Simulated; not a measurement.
# Ir: superlattices

Aim: for Ir, find the formation energy and gap of short-period superlattices.

The COD entry's cell or inner coordinates are ideal or old and differ from later refinements, so a difference from it is no clean test against experiment.

Computed with an electronic-structure code (DFT PBE, scalar-relativistic, plane waves, PAW, unless a step's input says otherwise).

3 further runs of the same task are left out: 3 set aside as unsound or not needed.

**1. Starting point**

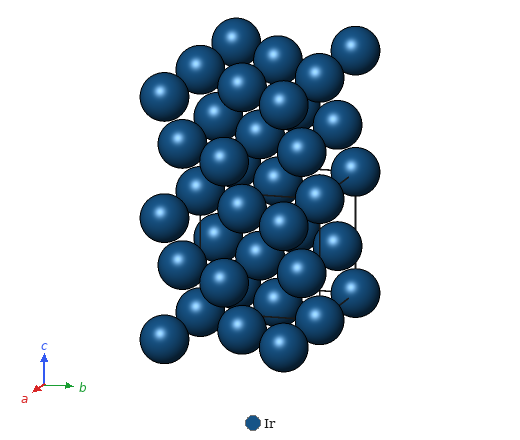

The starting structure, seen slightly off an axis (iridium blue). 2×1×2 cells are drawn. Atoms on the faces are drawn again on the opposite ones. The cell drawn here is the conventional one.

Coordinates:

```cif
data_structure
_symmetry_space_group_name_H-M 'Fm-3m'
_symmetry_Int_Tables_number 225
_cell_length_a 3.8707
_cell_length_b 3.8707
_cell_length_c 3.8707
_cell_angle_alpha 90.000
_cell_angle_beta 90.000
_cell_angle_gamma 90.000
_cell_volume 57.99
loop_
_atom_site_label
_atom_site_type_symbol
_atom_site_symmetry_multiplicity
_atom_site_Wyckoff_symbol
_atom_site_fract_x
_atom_site_fract_y
_atom_site_fract_z
_atom_site_occupancy
Ir1 Ir 4 a 0.00000 0.00000 0.00000 1
```

This cell was relaxed beforehand with the same method: volume 14.50 Å³/atom, gap on the mesh none (metal).

**2. Building the 4/5 superlattice along [111]**

m/n counts planes of the exchanged element. Cell and atoms relax; the formation energy counts from both relaxed end members (-11935.3107 eV an atom, and -6402.8886 eV an atom for Rh).

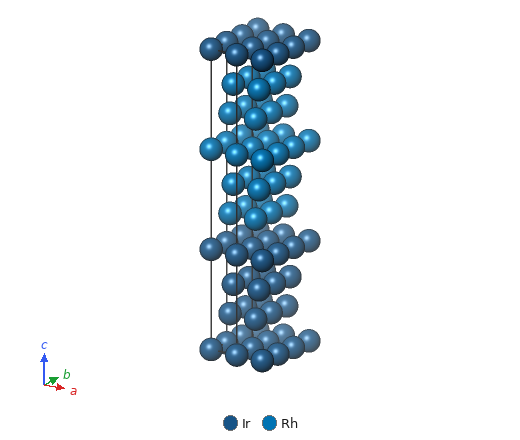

As built, seen slightly off an axis (iridium blue, rhodium blue). 2×3×1 cells are drawn; atoms on the faces stand again on the opposite ones.

**3. The relaxation run**

input.yaml

```yaml
crystal:
  lattice:
    - [2.7209828509, 0.0, 0.0]
    - [-1.3604914254, 2.3564402721, 0.0]
    - [0.0, 0.0, 19.9950587506]
  atoms:
    - { symbol: Ir, position: [0.0, 0.0, 0.0] }
    - { symbol: Ir, position: [0.3333333333, 0.6666666667, 0.1111111111] }
    - { symbol: Ir, position: [0.6666666667, 0.3333333333, 0.2222222222] }
    - { symbol: Ir, position: [0.0, 0.0, 0.3333333333] }
    - { symbol: Rh, position: [0.3333333333, 0.6666666667, 0.4444444444] }
    - { symbol: Rh, position: [0.6666666667, 0.3333333333, 0.5555555556] }
    - { symbol: Rh, position: [0.0, 0.0, 0.6666666667] }
    - { symbol: Rh, position: [0.3333333333, 0.6666666667, 0.7777777778] }
    - { symbol: Rh, position: [0.6666666667, 0.3333333333, 0.8888888889] }
basis:
  ecutwfc: 420
kpoints:
  mp_grid: { grid: [18, 18, 2] }
hamiltonian:
  xc: pbe
scf:
  occupations: { method: gaussian, width: 0.1 }
output:
  forces: true
  stress: true
  eigenvalues: true
  populations: true
relax:
  adjacent_minimum: "off"
  f_tol: 0.01
  max_steps: 45
  cell: { stress_tol: 0.05 }
```

Launch:

```
> dft run input.yaml --threads 2 --pin off --max-ram 5120MiB --backend cpu --events-out ev --progress --plain --runs-dir out
```

Log (excerpt; [...] marks lines left out):

```text
Warning: RAYON_NUM_THREADS=2 ignored (pool sized by the plan → 2); use --threads N
[...]
Pseudopotentials: kind: paw
Pseudopotential: Ir, paw, valence charge 17, recommended cutoff 420 eV (normal), Ir.paw
Pseudopotential: Rh, paw, valence charge 17, recommended cutoff 420 eV (normal), Rh.paw
Functional definition: PBE
[...]
Crystal: 9 atoms, lattice volume = 128.205 Å³
Basis set: ecut = 420 eV, 2521 PW (Γ), exchange–correlation on 40×40×270 points (8 copies of the dense FFT grid, shifted against one another)
Bands: 92, of which v1, the nominal top of the filled ones, is band 77 counted from 1 (76 counted from 0)
Symmetry: 12 space group operations
Space group: P-3m1 (ITA 164), of the structure as read, at distance tolerance 5.0e-5 Å
k-points: 74 of 648
[...]
SCF iter   1: F=—  HF=-79755.753773 eV  |F-HF|=—  |Δ(HF+E_count)|=         —  Δρ=8.59e-3  dr2=2.11e0  ethr=1.77e-3  ⟨swp⟩=5.6  Hψ=21945  notcnv=0  defer=92
[...]
relax step   1: F+E_penalty+E_count = -79755.74542346 eV  Δ(F+E_penalty+E_count) = +0.000e0 eV  max|allowed force component| = 1.470e-1 eV/Å  Δτ_max = 0.0000 Å  P = +0.515 GPa  Ω = 128.205 Å³  (8 SCF iters, dr2 threshold 1.00e-7 eV, accepted)
[...]
relax step   4: F+E_penalty+E_count = -79755.75378069 eV  Δ(F+E_penalty+E_count) = -2.232e-5 eV  max|allowed force component| = 9.708e-3 eV/Å  Δτ_max = 0.0019 Å  P = -0.051 GPa  Ω = 128.334 Å³  energy of the carried Pulay correction = -7.855e-5 eV  (6 SCF iters, dr2 threshold 2.82e-8 eV, accepted)
[...]
relax step   5: F+E_penalty+E_count = -79755.75382088 eV  Δ(F+E_penalty+E_count) = -4.019e-5 eV  max|allowed force component| = 1.269e-3 eV/Å  Δτ_max = 0.0005 Å  P = +0.106 GPa  Ω = 128.266 Å³  energy of the carried Pulay correction = -3.697e-5 eV  (6 SCF iters, dr2 threshold 2.25e-8 eV, [...]
SCF iter   3: F=—  HF=-79755.753925 eV  |F-HF|=—  |Δ(HF+E_count)|=   5.35e-7  Δρ=1.71e-5  dr2=2.81e-5  ethr=3.49e-7  ⟨swp⟩=1.0  Hψ=6808  notcnv=0
```

**4. The log goes on: superlattice of 4 and 5 planes along [1 1 1]**

Output, continued (excerpt; [...] marks lines left out):

```text
SCF iter   4: F=—  HF=-79755.753811 eV  |F-HF|=—  |Δ(HF+E_count)|=   1.14e-4  Δρ=5.17e-6  dr2=9.68e-7  ethr=1.84e-8  ⟨swp⟩=1.0  Hψ=6808  notcnv=0
[...]
relax step   6: F+E_penalty+E_count = -79755.75380427 eV  Δ(F+E_penalty+E_count) = -2.358e-5 eV  max|allowed force component| = 2.412e-3 eV/Å  Δτ_max = 0.0005 Å  P = -0.013 GPa  Ω = 128.318 Å³  energy of the carried Pulay correction = -6.889e-5 eV  (8 SCF iters, accepted)
[...]
relax step   7: F+E_penalty+E_count = -79755.75388683 eV  Δ(F+E_penalty+E_count) = -8.256e-5 eV  max|allowed force component| = 2.411e-3 eV/Å  Δτ_max = 0.0000 Å  P = -0.014 GPa  Ω = 128.318 Å³  stress off target by 2.33e-2 GPa  SCF on the basis re-selected at this cell (its energy is not [...]
SCF converged after 8 iterations
Free energy (F): -79755.753887 eV
[...]
E sigma→0 (E₀):  -79755.727149 eV
Entropy (-TS):   -0.053475 eV (-5.942 meV/atom)
[...]
    - { symbol: Ir, position: [0.6666666666666666, 0.33333333333333337, 0.22281621410607155] }
    - { symbol: Ir, position: [6.501631804810828e-19, 6.501631804850656e-19, 0.33452871478988866] }
    - { symbol: Rh, position: [0.3333333333333333, 0.6666666666666667, 0.44562647452476173] }
    - { symbol: Rh, position: [0.6666666666666666, 0.33333333333333337, 0.556528327220686] }
    - { symbol: Rh, position: [-1.2037062152420224e-35, -3.611118645726067e-35, 0.6666666666666669] }
    - { symbol: Rh, position: [0.3333333333333333, 0.6666666666666667, 0.7768050061126474] }
    - { symbol: Rh, position: [0.6666666666666666, 0.33333333333333337, 0.8877068588085715] }
--- Löwdin populations: 9 sites ---
  site symbol       q [e]
     0     Ir     16.7688
     1     Ir     16.7954
     2     Ir     16.7954
     3     Ir     16.7688
     4     Rh     16.9301
     5     Rh     16.9065
     6     Rh     16.8949
     7     Rh     16.9065
     8     Rh     16.9301
  spilling = 0.008519 (of n_electrons = 153.000000)
```

It took 3 min on 2 threads of Arm Neoverse V2, shared host; peak memory 0.88 GiB.

Relaxation path:

```tsv
step	energy from step 1 (eV/cell)	largest force component (eV/Å)	pressure (GPa)	volume (Å³)
1	0.0000	0.1470	0.52	128.20
2x	0.0101	0.2353	-1.28	128.76
3	-0.0083	0.0213	0.00	128.31
4	-0.0084	0.0097	-0.05	128.33
5x	-0.0084	0.0013	0.11	128.27
6	-0.0084	0.0024	-0.01	128.32
7	-0.0085	0.0024	-0.01	128.32
```

Step 1 is the start. Step 7 repeats the geometry before on a plane-wave basis chosen anew for that cell, so the energy can jump there without any move; the table keeps such jumps. 2 steps were tried and not accepted (marked x).

| input's cell | before | after | change |
| --- | --- | --- | --- |
| a (Å) | 2.721 | 2.723 | +0.1 % |
| b (Å) | 2.721 | 2.723 | +0.1 % |
| c (Å) | 19.995 | 19.986 | -0.0 % |
| volume (Å³/atom) | 14.24 | 14.26 | +0.1 % |

The largest move, 0.02 Å, apart from the change of the cell, is shared by several atoms, Ir1 among them.

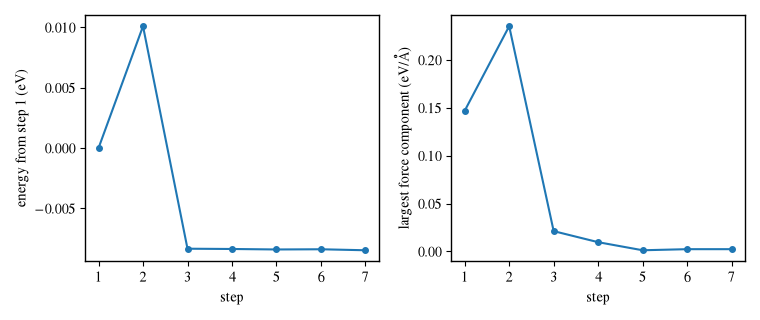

Energy and largest force along the relaxation.

Site by site:

```tsv
atom	Löwdin electrons
Ir1	16.77
Ir2	16.80
Ir3	16.80
Ir4	16.77
Rh5	16.93
Rh6	16.91
Rh7	16.89
Rh8	16.91
Rh9	16.93
```

The Löwdin counts miss 1.30 of the 153 electrons, which the atomic orbitals do not span, so they are no charges.

**5. A further run, with the input changed**

input.yaml

```yaml
crystal:
  lattice:
    - [2.7228056368, 0.0, 0.0]
    - [-1.3614028184, 2.3580188511, 0.0]
    - [0.0, 0.0, 19.9858791223]
  atoms:
    - { symbol: Ir, position: [0.0, 0.0, -0.0011953815] }
    - { symbol: Ir, position: [0.3333333333, 0.6666666667, 0.1105171192] }
    - { symbol: Ir, position: [0.6666666667, 0.3333333333, 0.2228162141] }
    - { symbol: Ir, position: [0.0, 0.0, 0.3345287148] }
    - { symbol: Rh, position: [0.3333333333, 0.6666666667, 0.4456264745] }
    - { symbol: Rh, position: [0.6666666667, 0.3333333333, 0.5565283272] }
    - { symbol: Rh, position: [0.0, 0.0, 0.6666666667] }
    - { symbol: Rh, position: [0.3333333333, 0.6666666667, 0.7768050061] }
    - { symbol: Rh, position: [0.6666666667, 0.3333333333, 0.8877068588] }
basis:
  ecutwfc: 420
  ecutrho_ratio: 1
kpoints:
  mp_grid: { grid: [18, 18, 2] }
hamiltonian:
  xc: pbe
scf:
  occupations: { method: gaussian, width: 0.1 }
  max_iter: 75
output:
  forces: true
  eigenvalues: true
  stress: true
```

Launch:

```
> dft run input.yaml --threads 2 --pin off --max-ram 5120MiB --backend cpu --events-out ev --progress --plain --runs-dir out
```

Log (excerpt; [...] marks lines left out):

```text
Warning: basis.ecutrho_ratio = 1 (ecutrho = 420 eV) is below the records' recommended 1680 eV
settings of this run that can trade accuracy for cost: basis.ecutrho_ratio < 4. Do not mix this run's numbers with those of runs without the same settings; the input reference describes each key
Warning: RAYON_NUM_THREADS=2 ignored (pool sized by the plan → 2); use --threads N
[...]
[... 4 set-up lines as earlier in the session ...]
[...]
Crystal: 9 atoms, lattice volume = 128.318 Å³
Basis set: ecut = 420 eV, 2509 PW (Γ), exchange–correlation on 32×32×200 points (8 copies of the dense FFT grid, shifted against one another)
Bands: 92, of which v1, the nominal top of the filled ones, is band 77 counted from 1 (76 counted from 0)
[... 1 set-up line as earlier in the session ...]
[...]
Free energy (F): -79757.019539 eV
[...]
E sigma→0 (E₀):  -79756.992573 eV
Entropy (-TS):   -0.053931 eV (-5.992 meV/atom)
Fermi energy:    23.249673 eV
[...]
--- Forces (eV/Å), atoms counted from 1 ---
  atom   1  Ir     0.00000000    -0.00000000     0.02849063
  atom   2  Ir    -0.00000000    -0.00000000    -0.06546641
  atom   3  Ir     0.00000000     0.00000000     0.06546641
  atom   4  Ir    -0.00000000     0.00000000    -0.02849063
  atom   5  Rh    -0.00000000     0.00000000    -0.01073622
  atom   6  Rh     0.00000000     0.00000000     0.02957430
  atom   7  Rh     0.00000000    -0.00000000     0.00000000
  atom   8  Rh    -0.00000000    -0.00000000    -0.02957430
[...]
--- Stress (GPa, compression-positive) ---
        7.757281       0.000000       0.000000
       -0.000000       7.757281       0.000000
        0.000000       0.000000       7.707468
  P = ⅓ Tr σ = 7.7407 GPa (77.407 kbar)
--- Band table (eV; the first three rows and the last of 74) ---
[...]
settings of this run that can trade accuracy for cost: basis.ecutrho_ratio < 4. Do not mix this run's numbers with those of runs without the same settings; the input reference describes each key
```

Wall time 39 s (2 threads of Arm Neoverse V2, shared host); peak memory 0.92 GiB.

**6. Can this result be trusted?**

The run converged and reported no error, with warnings (cutoff below recommended). Its log warns: «basis.ecutrho_ratio = 1 (ecutrho = 420 eV) is below the records' recommended 1680 eV»

The suspect setting: basis.ecutrho_ratio is 1. The grid or cutoff for the density and potential is too coarse for the wavefunction basis: a density holds Fourier components up to twice the waves' wavevector.

The way back: delete basis.ecutrho_ratio (the default then holds).

```tsv
run	ending	energy change	pressure (GPa)	gap (eV)	force (eV/Å)	cycles	time
step 3	converged	0	0.0	0.00	0.00	-	3 min
altered	converged	-140.6 meV/atom	7.7	0.00	0.07	8	39 s
```

Changing the numerical grids moves the energy by -140.6 meV/atom, and the pressure goes from 0.0 to 7.7 GPa and the largest force goes from 0.00 to 0.07 eV/Å. The log warns that the cutoff is under what these potentials recommend, so the shift holds truncation error.

From the relaxation run:

* formation energy (meV/atom): -4.6
* volume (Å³/atom): 14.26
* gap on the mesh (eV): 0

**7. Next: the 2/1 superlattice along [110]**

m/n counts planes of the exchanged element. Cell and atoms relax; the formation energy counts from both relaxed end members (-11935.3107 eV an atom, and -6402.8886 eV an atom for Rh).

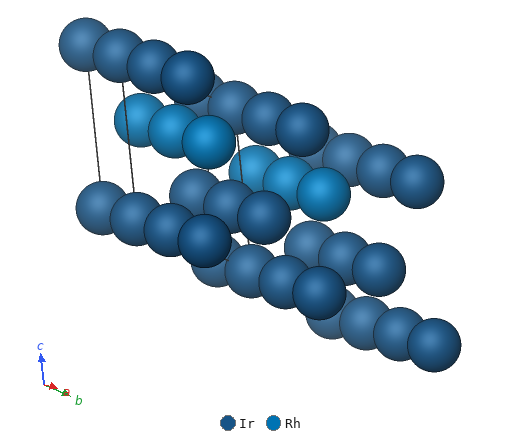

The cell before any run, seen slightly off an axis (iridium blue, rhodium blue). 3×2×1 cells are drawn; atoms on the faces stand again on the opposite ones.

**8. The relaxation run**

input.yaml

```yaml
crystal:
  lattice:
    - [2.7273779603, 0.0, 0.0]
    - [0.0, 3.8570949012, 0.0]
    - [-1.3636889802, -1.9285474506, 4.0910669405]
  atoms:
    - { symbol: Ir, position: [0.0, 0.0, 0.0] }
    - { symbol: Ir, position: [0.6666666667, 0.6666666667, 0.3333333333] }
    - { symbol: Rh, position: [0.3333333333, 0.3333333333, 0.6666666667] }
basis:
  ecutwfc: 420
kpoints:
  mp_grid: { grid: [14, 14, 14] }
hamiltonian:
  xc: pbe
scf:
  occupations: { method: gaussian, width: 0.1 }
output:
  forces: true
  stress: true
  eigenvalues: true
  populations: true
relax:
  adjacent_minimum: "off"
  f_tol: 0.01
  max_steps: 45
  cell: { stress_tol: 0.05 }
```

Launch:

```
> dft run input.yaml --threads 2 --pin off --max-ram 5120MiB --backend cpu --events-out ev --progress --plain --runs-dir out
```

Log (excerpt; [...] marks lines left out):

```text
Warning: RAYON_NUM_THREADS=2 ignored (pool sized by the plan → 2); use --threads N
[...]
[... 4 set-up lines as earlier in the session ...]
[...]
Crystal: 3 atoms, lattice volume = 43.037 Å³
Basis set: ecut = 420 eV, 851 PW (Γ), exchange–correlation on 40×54×64 points (8 copies of the dense FFT grid, shifted against one another)
Bands: 31, of which v1, the nominal top of the filled ones, is band 26 counted from 1 (25 counted from 0)
Symmetry: 8 space group operations
Space group: Immm (ITA 71), of the structure as read, at distance tolerance 3.5e-5 Å
k-points: 428 of 2744
[...]
SCF iter   1: F=—  HF=-30273.583569 eV  |F-HF|=—  |Δ(HF+E_count)|=         —  Δρ=5.93e-3  dr2=1.76e-2  ethr=1.77e-3  ⟨swp⟩=5.0  Hψ=44346  notcnv=0
[...]
relax step   1: F+E_penalty+E_count = -30273.58660371 eV  Δ(F+E_penalty+E_count) = +0.000e0 eV  max|allowed force component| = 2.133e-1 eV/Å  Δτ_max = 0.0000 Å  P = -0.629 GPa  Ω = 43.037 Å³  (6 SCF iters, dr2 threshold 1.00e-7 eV, accepted)
[...]
relax step   3: F+E_penalty+E_count = -30273.58987516 eV  Δ(F+E_penalty+E_count) = -8.572e-4 eV  max|allowed force component| = 6.138e-3 eV/Å  Δτ_max = 0.0018 Å  P = -0.220 GPa  Ω = 42.997 Å³  energy of the carried Pulay correction = +2.297e-5 eV  (6 SCF iters, dr2 threshold 3.00e-7 eV, accepted)
[...]
relax step   4: F+E_penalty+E_count = -30273.58992023 eV  Δ(F+E_penalty+E_count) = -4.507e-5 eV  max|allowed force component| = 4.347e-4 eV/Å  Δτ_max = 0.0005 Å  P = +0.020 GPa  Ω = 42.964 Å³  energy of the carried Pulay correction = +4.209e-5 eV  (6 SCF iters, dr2 threshold 2.03e-7 eV, accepted)
[...]
SCF iter   2: F=—  HF=-30273.589921 eV  |F-HF|=—  |Δ(HF+E_count)|=   3.50e-6  Δρ=1.25e-5  dr2=2.12e-8  ethr=1.27e-10  ⟨swp⟩=1.0  Hψ=13268  notcnv=0
[...]
```

**9. More of the same log: superlattice of 2 and 1 planes along [1 1 0]**

The log, continued (excerpt; [...] marks lines left out):

```text
SCF iter   3: F=-30273.589921 eV  HF=-30273.589921 eV  |F-HF|=1.46e-10  |Δ(HF+E_count)|=  4.80e-10  Δρ=1.32e-6  dr2=5.56e-10  ethr=4.16e-11  ⟨swp⟩=1.8  Hψ=21236  notcnv=0
[...]
relax step   5: F+E_penalty+E_count = -30273.58992120 eV  Δ(F+E_penalty+E_count) = -9.729e-7 eV  max|allowed force component| = 2.424e-5 eV/Å  Δτ_max = 0.0000 Å  P = +0.001 GPa  Ω = 42.966 Å³  energy of the carried Pulay correction = +4.065e-5 eV  (7 SCF iters, dr2 threshold 1.91e-8 eV, accepted)
[...]
relax step   6: F+E_penalty+E_count = -30273.58987893 eV  Δ(F+E_penalty+E_count) = +4.227e-5 eV  max|allowed force component| = 2.085e-5 eV/Å  Δτ_max = 0.0000 Å  P = +0.003 GPa  Ω = 42.966 Å³  stress off target by 4.58e-3 GPa  SCF on the basis re-selected at this cell (its energy is not [...]
SCF converged after 7 iterations
Free energy (F): -30273.589879 eV
[...]
E sigma→0 (E₀):  -30273.582128 eV
[...]
  P = ⅓ Tr σ = 0.0027 GPa (0.027 kbar)
--- Band table (eV; the first three rows and the last of 428) ---
[...]
--- Relaxed structure (5 steps of the walk, 5 accepted, 1 SCFs on fresh bases) ---
  F+E_penalty+E_count = -30273.58987893 eV   max|allowed force component| = 2.085e-5 eV/Å   (the final SCF, on the basis selected at the relaxed cell)
  cell:  # Å, volume = 42.9662 Å³
    - [2.7279451219481863, -5.18764001864046e-20, 1.6670161883446066e-11]
    - [-7.336430870912704e-20, 3.8561196361801477, 5.4138084046724886e-20]
    - [-1.363972560999053, -1.9280598180900739, 4.084517553231826]
  atoms:
    - { symbol: Ir, position: [0.0017068570073470858, 0.0017068570073470863, 0.0034137140146941725] }
    - { symbol: Ir, position: [0.6649598096593193, 0.6649598096593196, 0.3299196193186392] }
    - { symbol: Rh, position: [0.33333333333333326, 0.3333333333333333, 0.6666666666666666] }
--- Löwdin populations: 3 sites ---
  site symbol       q [e]
     0     Ir     16.7446
     1     Ir     16.7446
     2     Rh     17.0154
  spilling = 0.009712 (of n_electrons = 51.000000)
```

It took 84 s on 2 threads of Arm Neoverse V2, shared host; peak memory 0.68 GiB.

Step by step:

```tsv
step	energy from step 1 (eV/cell)	largest force component (eV/Å)	pressure (GPa)	volume (Å³)
1	0.0000	0.2133	-0.63	43.04
2	-0.0024	0.0465	1.19	42.81
3	-0.0033	0.0061	-0.22	43.00
4	-0.0033	0.0004	0.02	42.96
5	-0.0033	0.0000	0.00	42.97
6	-0.0033	0.0000	0.00	42.97
```

Step 1 is the start. Step 6 repeats the geometry before on a plane-wave basis chosen anew for that cell, so the energy can jump there without any move; the table keeps such jumps.

| input's cell | before | after | change |
| --- | --- | --- | --- |
| a (Å) | 2.727 | 2.728 | +0.0 % |
| b (Å) | 3.857 | 3.856 | -0.0 % |
| c (Å) | 4.724 | 4.718 | -0.1 % |
| α (°) | 114.09 | 114.12 | +0.02° |
| β (°) | 106.78 | 106.80 | +0.02° |
| volume (Å³/atom) | 14.35 | 14.32 | -0.2 % |

The largest move, 0.01 Å, apart from the change of the cell, is shared by several atoms, Ir1 among them.

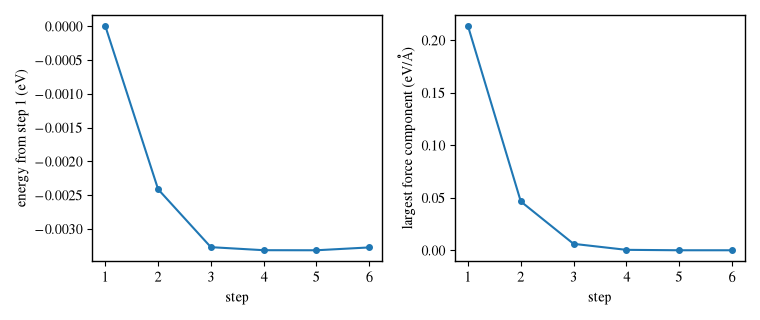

How energy and force went from step to step.

Per atom:

```tsv
atom	Löwdin electrons
Ir1	16.74
Ir2	16.74
Rh3	17.02
```

The Löwdin counts miss 0.50 of the 51 electrons, which the atomic orbitals do not span, so they are no charges.

From the relaxation run:

- formation energy (meV/atom): -24.0
- volume (Å³/atom): 14.32
- gap on the mesh (eV): 0

**10. The 2/4 superlattice along [110]**

It is made as the one before and holds 2 Ir, 4 Rh.

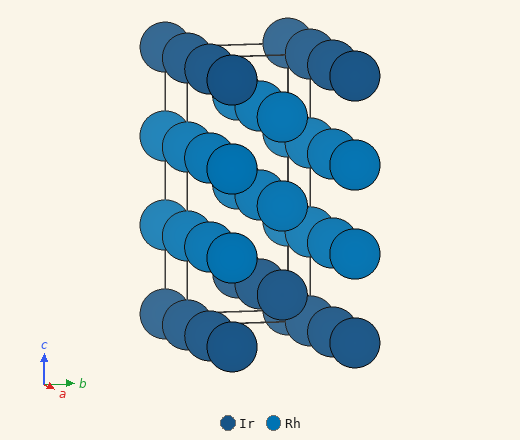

As built, seen slightly off an axis (iridium blue, rhodium blue). 3×1×1 cells are drawn; atoms on the faces stand again on the opposite ones.

**11. Relaxing it**

input.yaml

```yaml
crystal:
  lattice:
    - [2.7177852962, 0.0, 0.0]
    - [0.0, 3.8435288254, 0.0]
    - [0.0, 0.0, 8.1533558885]
  atoms:
    - { symbol: Ir, position: [0.0, 0.0, 0.0] }
    - { symbol: Ir, position: [0.5, 0.5, 0.1666666667] }
    - { symbol: Rh, position: [1.0, 0.0, 0.3333333333] }
    - { symbol: Rh, position: [0.5, 0.5, 0.5] }
    - { symbol: Rh, position: [1.0, 0.0, 0.6666666667] }
    - { symbol: Rh, position: [0.5, 0.5, 0.8333333333] }
basis:
  ecutwfc: 420
kpoints:
  mp_grid: { grid: [14, 10, 6] }
hamiltonian:
  xc: pbe
scf:
  occupations: { method: gaussian, width: 0.1 }
output:
  forces: true
  stress: true
  eigenvalues: true
  populations: true
relax:
  adjacent_minimum: "off"
  f_tol: 0.01
  max_steps: 45
  cell: { stress_tol: 0.05 }
```

Launch:

```
> dft run input.yaml --threads 2 --pin off --max-ram 5120MiB --backend cpu --events-out ev --progress --plain --runs-dir out
```

Log (excerpt; [...] marks lines left out):

```text
Warning: RAYON_NUM_THREADS=2 ignored (pool sized by the plan → 2); use --threads N
[...]
[... 4 set-up lines as earlier in the session ...]
[...]
Crystal: 6 atoms, lattice volume = 85.169 Å³
Basis set: ecut = 420 eV, 1695 PW (Γ), exchange–correlation on 40×54×120 points (8 copies of the dense FFT grid, shifted against one another)
Bands: 62, of which v1, the nominal top of the filled ones, is band 51 counted from 1 (50 counted from 0)
[... 1 set-up line as earlier in the session ...]
Space group: Pmmn (ITA 59), of the structure as read, at distance tolerance 4.4e-5 Å
k-points: 192 of 840
[...]
SCF iter   1: F=—  HF=-49482.284303 eV  |F-HF|=—  |Δ(HF+E_count)|=         —  Δρ=8.07e-3  dr2=2.62e-1  ethr=1.77e-3  ⟨swp⟩=5.7  Hψ=38889  notcnv=0  defer=154
[...]
relax step   1: F+E_penalty+E_count = -49482.28107899 eV  Δ(F+E_penalty+E_count) = +0.000e0 eV  max|allowed force component| = 9.905e-2 eV/Å  Δτ_max = 0.0000 Å  P = -0.161 GPa  Ω = 85.169 Å³  (7 SCF iters, dr2 threshold 1.00e-7 eV, accepted)
[...]
relax step   3: F+E_penalty+E_count = -49482.28226820 eV  Δ(F+E_penalty+E_count) = -1.510e-4 eV  max|allowed force component| = 4.271e-3 eV/Å  Δτ_max = 0.0010 Å  P = -0.069 GPa  Ω = 85.147 Å³  energy of the carried Pulay correction = +1.380e-5 eV  (6 SCF iters, dr2 threshold 6.00e-7 eV, accepted)
[...]
relax step   4: F+E_penalty+E_count = -49482.28228945 eV  Δ(F+E_penalty+E_count) = -2.125e-5 eV  max|allowed force component| = 7.057e-4 eV/Å  Δτ_max = 0.0002 Å  P = +0.015 GPa  Ω = 85.123 Å³  energy of the carried Pulay correction = +2.929e-5 eV  (6 SCF iters, dr2 threshold 1.59e-8 eV, accepted)
[...]
SCF iter   1: F=—  HF=-49482.282245 eV  |F-HF|=—  |Δ(HF+E_count)|=         —  Δρ=2.87e-6  dr2=1.24e-9  ethr=6.99e-8  ⟨swp⟩=3.1  Hψ=67222  notcnv=0
[...]
```

[end of part 1 of 2]
